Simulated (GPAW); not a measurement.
# Bands of CsI along high-symmetry lines

CsI, cubic, space group Fm3̄m (No. 225), a = 7.810 Å. The bands below were calculated in GPAW with the LDA functional (a plane-wave cutoff of 450 eV). Dots are the computed points. Zero is the top of the valence band.

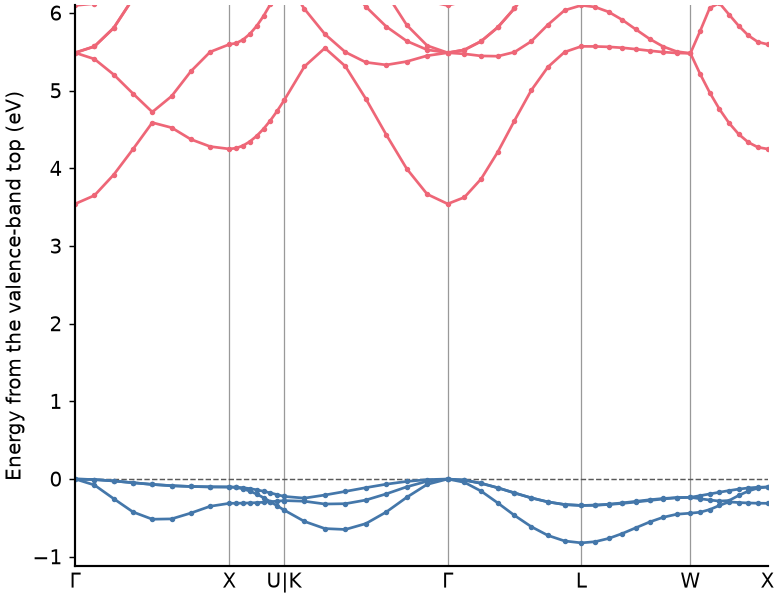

Both band edges lie at Γ on this path. The gap is 3.54 eV and direct on this path, to within 0.01 eV. The top valence bands (3 of them) reach down to −0.8 eV. LDA as a rule gives too small a gap, so the measured one is probably larger. No spin–orbit coupling is included, which for I changes the bands noticeably. CsI normally takes another structure (Pm3̄m).

```
point  highest filled (eV)  lowest empty (eV)  difference (eV)
    Γ                 0.00               3.54             3.54
    X                −0.10               4.25             4.35
    U                −0.22               4.87             5.10
    K                −0.22               4.87             5.10
    L                −0.34               5.57             5.91
    W                −0.24               5.48             5.72
```

Wall times in the study that this comes from, which may hold more runs than are used here (GPAW, LDA, CsI, 2 atoms, cutoff 450 eV), all on 4 MPI ranks of Arm Neoverse V2, shared host:

| run | k-mesh | wall time |
| --- | --- | --- |
| SCF | 6×6×6 | 5.6 s |
| bands | – | 11 s |

Each time is that of one step. Some steps read the files of earlier runs, which need not all be listed here.
